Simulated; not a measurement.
# TiH (doublet): PBE, r2SCAN, PBE0, B3LYP, wB97M-V, B2PLYP, RPA-PBE over vertical spin and charge gaps, def2-TZVPP

Aim: run TiH (doublet) with these functionals over vertical spin and charge gaps, and hold them against the top wave-function level at the same points.

Method: def2-TZVPP, all electrons in the functionals, frozen cores in the correlation of double hybrids and RPA; program: unnamed code, Gaussian basis.

The runs, in order: PBE, r2SCAN, PBE0, B3LYP, wB97M-V, B2PLYP, RPA-PBE, at charge 0, doublet; charge 0, quartet; charge 1, singlet; charge 1, triplet.

15 further runs of the same task are left out: 8 for a known fault of the program, 2 that didn't finish, 5 set aside as unsound or not needed.

### 1 The system

The geometry is a PBE0/def2-TZVP stationary point (not a proven minimum).

2 atoms, charge 0, spin multiplicity 2.

Atoms are counted from 1 here; the program's logs count them from 0.

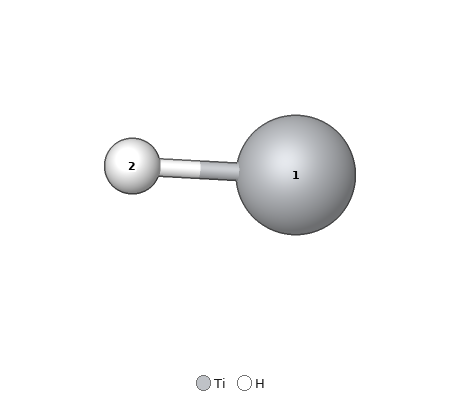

The structure; titanium light grey, hydrogen white; atoms are numbered from 1 in the order of the file.

Coordinates:

```csv
atom,x (Å),y (Å),z (Å)
Ti1,0.0000,0.0000,0.0000
H2,0.0000,0.0000,1.7567
```

No dispersion term is added; wB97M-V holds VV10 nonlocal correlation. B3LYP takes the VWN-RPA correlation.

The geometry shown and the zero of energy belong to the point charge 0, doublet. The yardstick, UCCSD(T), and other wave-function levels (R restricted, U unrestricted, valence and pair active spaces) come from earlier runs.

### 2 PBE, charge 0, doublet

in.yaml

```yaml
crystal:
  periodic: [false, false, false]
  atoms:
    - {symbol: Ti, position_ang: [0.000000, 0.000000, 0.000000]}
    - {symbol: H, position_ang: [0.000000, 0.000000, 1.756681]}
basis:
  gaussian: {orbitals: def2-TZVPP}
magnetization: {spin_polarized: true, initial_magnetization: 1}
hamiltonian: {xc: {name: PBE}}
output: {orbitals: {seedname: orbitals}}
```

Run with:

```console
$ dft run in.yaml --threads 1 --pin off --events-out ev --progress --plain --max-ram 4096MiB --backend cpu
```

Standard output (excerpt; [...] marks lines left out):

```text
Functional definition: PBE
  name "PBE"
  cite "Perdew, Burke & Ernzerhof, Phys. Rev. Lett. 77, 3865 (1996) doi:10.1103/PhysRevLett.77.3865"
  parent pbe
[...]
491 factors; their error is unknown
[...]
mean field -23121.45615200 eV, -849.6978413003 hartree, gradient 8.3e-6 eV, S^2 1.631297; 10 other end points of the search recorded, 0 dependent functions left out
reference -23121.45618711 eV, -849.6978425906 hartree; 12, 11 occupied and 66, 67 virtual orbitals, 491 factors
Total energy: -23121.45618711 eV, -849.6978425906 hartree
```

Run time: 18 s. Hardware: 1 thread of AMD EPYC 7R13, shared host.

From the report: ⟨S²⟩ of the determinant 1.631 (pure doublet: 0.75). The determinant is far from a pure spin state, so its energy mixes those of several spin states (harmless only where they are near-degenerate, as at dissociation).

### 3 PBE, charge 0, quartet

Changes to in.yaml since step 2:

```diff
@@ -7,3 +7,3 @@
   gaussian: {orbitals: def2-TZVPP}
-magnetization: {spin_polarized: true, initial_magnetization: 1}
+magnetization: {spin_polarized: true, initial_magnetization: 3}
 hamiltonian: {xc: {name: PBE}}
```

Launched as before.

Standard output (excerpt; [...] marks lines left out):

```text
Functional definition: PBE
  name "PBE"
  cite "Perdew, Burke & Ernzerhof, Phys. Rev. Lett. 77, 3865 (1996) doi:10.1103/PhysRevLett.77.3865"
  parent pbe
[...]
491 factors; their error is unknown
[...]
mean field -23121.92225138 eV, -849.7149701363 hartree, gradient 6.6e-6 eV, S^2 3.761186; 12 other end points of the search recorded, 0 dependent functions left out
reference -23121.92229081 eV, -849.7149715853 hartree; 13, 10 occupied and 65, 68 virtual orbitals, 491 factors
Total energy: -23121.92229081 eV, -849.7149715853 hartree
```

It took 18 s on 1 thread of AMD EPYC 7R13, shared host.

From the report: ⟨S²⟩ of the determinant 3.761 (pure quartet: 3.75).

From charge 0, doublet: -10.7 kcal/mol.

### 4 PBE, charge 1, singlet

Changes to in.yaml since step 3:

```diff
@@ -7,3 +7,4 @@
   gaussian: {orbitals: def2-TZVPP}
-magnetization: {spin_polarized: true, initial_magnetization: 3}
+total_charge: 1
+magnetization: {spin_polarized: true, initial_magnetization: 0}
 hamiltonian: {xc: {name: PBE}}
```

The command is unchanged.

Standard output (excerpt; [...] marks lines left out):

```text
Functional definition: PBE
  name "PBE"
  cite "Perdew, Burke & Ernzerhof, Phys. Rev. Lett. 77, 3865 (1996) doi:10.1103/PhysRevLett.77.3865"
  parent pbe
[...]
491 factors; their error is unknown
[...]
mean field -23114.61941739 eV, -849.4465959373 hartree, gradient 8.8e-6 eV, S^2 1.001084; 11 other end points of the search recorded, 0 dependent functions left out
reference -23114.61945705 eV, -849.4465973949 hartree; 11, 11 occupied and 67, 67 virtual orbitals, 491 factors
Total energy: -23114.61945705 eV, -849.4465973949 hartree
```

Run time: 21 s. Hardware: 1 thread of AMD EPYC 7R13, shared host.

From the report: ⟨S²⟩ of the determinant 1.001 (pure singlet: 0.00). The determinant is far from a pure spin state, so its energy mixes those of several spin states (harmless only where they are near-degenerate, as at dissociation).

From charge 0, doublet: +157.7 kcal/mol.

### 5 PBE, charge 1, triplet

Changes to in.yaml since step 4:

```diff
@@ -8,3 +8,3 @@
 total_charge: 1
-magnetization: {spin_polarized: true, initial_magnetization: 0}
+magnetization: {spin_polarized: true, initial_magnetization: 2}
 hamiltonian: {xc: {name: PBE}}
```

The command is unchanged.

Standard output (excerpt; [...] marks lines left out):

```text
Functional definition: PBE
  name "PBE"
  cite "Perdew, Burke & Ernzerhof, Phys. Rev. Lett. 77, 3865 (1996) doi:10.1103/PhysRevLett.77.3865"
  parent pbe
[...]
491 factors; their error is unknown
[...]
mean field -23115.08254927 eV, -849.4636157198 hartree, gradient 7.5e-6 eV, S^2 2.011399; 14 other end points of the search recorded, 0 dependent functions left out
reference -23115.08259035 eV, -849.4636172296 hartree; 12, 10 occupied and 66, 68 virtual orbitals, 491 factors
Total energy: -23115.08259035 eV, -849.4636172296 hartree
```

Wall time 16 s (1 thread of AMD EPYC 7R13, shared host).

From the report: ⟨S²⟩ of the determinant 2.011 (pure triplet: 2.00).

From charge 0, doublet: +147.0 kcal/mol.

### 6 r2SCAN, charge 0, doublet

in.yaml

```yaml
crystal:
  periodic: [false, false, false]
  atoms:
    - {symbol: Ti, position_ang: [0.000000, 0.000000, 0.000000]}
    - {symbol: H, position_ang: [0.000000, 0.000000, 1.756681]}
basis:
  gaussian: {orbitals: def2-TZVPP}
magnetization: {spin_polarized: true, initial_magnetization: 1}
hamiltonian: {xc: {name: r2SCAN}}
```

Same command.

Standard output (excerpt; [...] marks lines left out):

```text
Functional definition: r2SCAN
  name "r2SCAN"
  cite "Furness, Kaplan, Ning, Perdew & Sun, J. Phys. Chem. Lett. 11, 8208 (2020) doi:10.1021/acs.jpclett.0c02405"
  cite "Furness, Kaplan, Ning, Perdew & Sun, J. Phys. Chem. Lett. 11, 9248 (2020) doi:10.1021/acs.jpclett.0c03077"
  parent r2scan
[...]
491 factors; their error is unknown
[...]
mean field -23126.74819163 eV, -849.8923201694 hartree, gradient 3.0e-6 eV, S^2 1.661713; 42 other end points of the search recorded, 0 dependent functions left out
reference -23126.74821553 eV, -849.8923210477 hartree; 12, 11 occupied and 66, 67 virtual orbitals, 491 factors
Total energy: -23126.74821553 eV, -849.8923210477 hartree
```

Run time: 1.8 min. Hardware: 1 thread of AMD EPYC 7R13, shared host.

From the report: ⟨S²⟩ of the determinant 1.662 (pure doublet: 0.75). The determinant is far from a pure spin state, so its energy mixes those of several spin states (harmless only where they are near-degenerate, as at dissociation).

### 7 r2SCAN, charge 0, quartet

Changes to in.yaml since step 6:

```diff
@@ -7,3 +7,4 @@
   gaussian: {orbitals: def2-TZVPP}
-magnetization: {spin_polarized: true, initial_magnetization: 1}
+magnetization: {spin_polarized: true, initial_magnetization: 3}
 hamiltonian: {xc: {name: r2SCAN}}
+output: {forces: true}
```

The command is unchanged.

Standard output (excerpt; [...] marks lines left out):

```text
Functional definition: r2SCAN
  name "r2SCAN"
  cite "Furness, Kaplan, Ning, Perdew & Sun, J. Phys. Chem. Lett. 11, 8208 (2020) doi:10.1021/acs.jpclett.0c02405"
  cite "Furness, Kaplan, Ning, Perdew & Sun, J. Phys. Chem. Lett. 11, 9248 (2020) doi:10.1021/acs.jpclett.0c03077"
  parent r2scan
[...]
491 factors; their error is unknown
[...]
mean field -23127.36907641 eV, -849.9151372642 hartree, gradient 2.6e-6 eV, S^2 3.771598; 16 other end points of the search recorded, 0 dependent functions left out
[...]
reference -23127.36909820 eV, -849.9151380649 hartree; 13, 10 occupied and 65, 68 virtual orbitals, 491 factors
Total energy: -23127.36909820 eV, -849.9151380649 hartree
Atom 0 at     0.000000     0.000000     0.000000 Å, force     0.000000     0.000000     0.017390 eV/Å
Atom 1 at     0.000000     0.000000     1.756681 Å, force    -0.000000    -0.000000    -0.017390 eV/Å
Dipole moment:    -0.000120    -0.000011    -0.590947 e Å
```

Run time: 38 s. Hardware: 1 thread of AMD EPYC 7R13, shared host.

From the report: ⟨S²⟩ of the determinant 3.772 (pure quartet: 3.75).

From charge 0, doublet: -14.3 kcal/mol.

### 8 r2SCAN, charge 1, singlet

Changes to in.yaml since step 7:

```diff
@@ -7,4 +7,4 @@
   gaussian: {orbitals: def2-TZVPP}
-magnetization: {spin_polarized: true, initial_magnetization: 3}
+total_charge: 1
+magnetization: {spin_polarized: true, initial_magnetization: 0}
 hamiltonian: {xc: {name: r2SCAN}}
-output: {forces: true}
```

The command is unchanged.

Standard output (excerpt; [...] marks lines left out):

```text
Functional definition: r2SCAN
  name "r2SCAN"
  cite "Furness, Kaplan, Ning, Perdew & Sun, J. Phys. Chem. Lett. 11, 8208 (2020) doi:10.1021/acs.jpclett.0c02405"
  cite "Furness, Kaplan, Ning, Perdew & Sun, J. Phys. Chem. Lett. 11, 9248 (2020) doi:10.1021/acs.jpclett.0c03077"
  parent r2scan
[...]
491 factors; their error is unknown
[...]
mean field -23119.90708905 eV, -849.6409142867 hartree, gradient 8.5e-6 eV, S^2 1.005327; 10 other end points of the search recorded, 0 dependent functions left out
reference -23119.90710301 eV, -849.6409147998 hartree; 11, 11 occupied and 67, 67 virtual orbitals, 491 factors
Total energy: -23119.90710301 eV, -849.6409147998 hartree
```

It took 43 s on 1 thread of AMD EPYC 7R13, shared host.

From the report: ⟨S²⟩ of the determinant 1.005 (pure singlet: 0.00). The determinant is far from a pure spin state, so its energy mixes those of several spin states (harmless only where they are near-degenerate, as at dissociation).

From charge 0, doublet: +157.8 kcal/mol.

### 9 r2SCAN, charge 1, triplet

Changes to in.yaml since step 8:

```diff
@@ -8,3 +8,4 @@
 total_charge: 1
-magnetization: {spin_polarized: true, initial_magnetization: 0}
+magnetization: {spin_polarized: true, initial_magnetization: 2}
 hamiltonian: {xc: {name: r2SCAN}}
+output: {forces: true}
```

The command is unchanged.

Standard output (excerpt; [...] marks lines left out):

```text
Functional definition: r2SCAN
  name "r2SCAN"
  cite "Furness, Kaplan, Ning, Perdew & Sun, J. Phys. Chem. Lett. 11, 8208 (2020) doi:10.1021/acs.jpclett.0c02405"
  cite "Furness, Kaplan, Ning, Perdew & Sun, J. Phys. Chem. Lett. 11, 9248 (2020) doi:10.1021/acs.jpclett.0c03077"
  parent r2scan
[...]
491 factors; their error is unknown
[...]
mean field -23120.56229132 eV, -849.6649925260 hartree, gradient 7.6e-6 eV, S^2 2.018848; 8 other end points of the search recorded, 0 dependent functions left out
[...]
reference -23120.56230554 eV, -849.6649930485 hartree; 12, 10 occupied and 66, 68 virtual orbitals, 491 factors
Total energy: -23120.56230554 eV, -849.6649930485 hartree
Atom 0 at     0.000000     0.000000     0.000000 Å, force     0.000000     0.000000     0.658962 eV/Å
Atom 1 at     0.000000     0.000000     1.756681 Å, force    -0.000000    -0.000000    -0.658962 eV/Å
Dipole moment:    -0.000021     0.000009    -0.702794 e Å
```

It took 30 s on 1 thread of AMD EPYC 7R13, shared host.

From the report: ⟨S²⟩ of the determinant 2.019 (pure triplet: 2.00).

From charge 0, doublet: +142.7 kcal/mol.

### 10 PBE0, charge 0, doublet

in.yaml

```yaml
crystal:
  periodic: [false, false, false]
  atoms:
    - {symbol: Ti, position_ang: [0.000000, 0.000000, 0.000000]}
    - {symbol: H, position_ang: [0.000000, 0.000000, 1.756681]}
basis:
  gaussian: {orbitals: def2-TZVPP}
magnetization: {spin_polarized: true, initial_magnetization: 1}
hamiltonian: {xc: {name: PBE0}}
output: {orbitals: {seedname: orbitals}}
```

Same command.

Standard output (excerpt; [...] marks lines left out):

```text
Functional definition: PBE0
  name "PBE0"
  cite "Adamo & Barone, J. Chem. Phys. 110, 6158 (1999) doi:10.1063/1.478522"
  cite "Perdew, Burke & Ernzerhof, Phys. Rev. Lett. 77, 3865 (1996) doi:10.1103/PhysRevLett.77.3865"
  parent pbe
[...]
571 factors; their error is unknown
[...]
mean field -23122.17259430 eV, -849.7241700689 hartree, gradient 2.1e-6 eV, S^2 1.753248; 9 other end points of the search recorded, 0 dependent functions left out
reference -23122.17262438 eV, -849.7241711746 hartree; 12, 11 occupied and 66, 67 virtual orbitals, 571 factors
Total energy: -23122.17262438 eV, -849.7241711746 hartree
```

It took 28 s on 1 thread of AMD EPYC 7R13, shared host.

From the report: ⟨S²⟩ of the determinant 1.753 (pure doublet: 0.75). The determinant is far from a pure spin state, so its energy mixes those of several spin states (harmless only where they are near-degenerate, as at dissociation).

### 11 PBE0, charge 0, quartet

in.yaml

```yaml
crystal:
  periodic: [false, false, false]
  atoms:
    - {symbol: Ti, position_ang: [0.000000, 0.000000, 0.000000]}
    - {symbol: H, position_ang: [0.000000, 0.000000, 1.756681]}
basis:
  gaussian: {orbitals: def2-TZVPP}
magnetization: {spin_polarized: true, initial_magnetization: 3}
hamiltonian: {xc: {name: PBE0}}
output: {forces: true, orbitals: {seedname: orbitals}}
```

Launched as before.

Standard output (excerpt; [...] marks lines left out):

```text
Functional definition: PBE0
  name "PBE0"
  cite "Adamo & Barone, J. Chem. Phys. 110, 6158 (1999) doi:10.1063/1.478522"
  cite "Perdew, Burke & Ernzerhof, Phys. Rev. Lett. 77, 3865 (1996) doi:10.1103/PhysRevLett.77.3865"
  parent pbe
[...]
571 factors; their error is unknown
[...]
mean field -23122.74396507 eV, -849.7451675576 hartree, gradient 9.9e-6 eV, S^2 3.762696; 7 other end points of the search recorded, 0 dependent functions left out
[...]
reference -23122.74399525 eV, -849.7451686668 hartree; 13, 10 occupied and 65, 68 virtual orbitals, 571 factors
Total energy: -23122.74399525 eV, -849.7451686668 hartree
Atom 0 at     0.000000     0.000000     0.000000 Å, force    -0.000002    -0.000002     0.010157 eV/Å
Atom 1 at     0.000000     0.000000     1.756681 Å, force     0.000002     0.000002    -0.010157 eV/Å
Dipole moment:    -0.000001     0.000000    -0.569345 e Å
```

Wall time 9 s (1 thread of AMD EPYC 7R13, shared host).

From the report: ⟨S²⟩ of the determinant 3.763 (pure quartet: 3.75).

From charge 0, doublet: -13.2 kcal/mol.

### 12 PBE0, charge 1, singlet

in.yaml

```yaml
crystal:
  periodic: [false, false, false]
  atoms:
    - {symbol: Ti, position_ang: [0.000000, 0.000000, 0.000000]}
    - {symbol: H, position_ang: [0.000000, 0.000000, 1.756681]}
basis:
  gaussian: {orbitals: def2-TZVPP}
total_charge: 1
magnetization: {spin_polarized: true, initial_magnetization: 0}
hamiltonian: {xc: {name: PBE0}}
output: {orbitals: {seedname: orbitals}}
```

The command is unchanged.

Standard output (excerpt; [...] marks lines left out):

```text
Functional definition: PBE0
  name "PBE0"
  cite "Adamo & Barone, J. Chem. Phys. 110, 6158 (1999) doi:10.1063/1.478522"
  cite "Perdew, Burke & Ernzerhof, Phys. Rev. Lett. 77, 3865 (1996) doi:10.1103/PhysRevLett.77.3865"
  parent pbe
[...]
571 factors; their error is unknown
[...]
mean field -23115.55719699 eV, -849.4810587020 hartree, gradient 7.4e-6 eV, S^2 1.001491; 10 other end points of the search recorded, 0 dependent functions left out
reference -23115.55722410 eV, -849.4810596981 hartree; 11, 11 occupied and 67, 67 virtual orbitals, 571 factors
Total energy: -23115.55722410 eV, -849.4810596981 hartree
```

It took 10 s on 1 thread of AMD EPYC 7R13, shared host.

From the report: ⟨S²⟩ of the determinant 1.001 (pure singlet: 0.00). The determinant is far from a pure spin state, so its energy mixes those of several spin states (harmless only where they are near-degenerate, as at dissociation).

From charge 0, doublet: +152.6 kcal/mol.

(Part 1 of 3 ends here.)
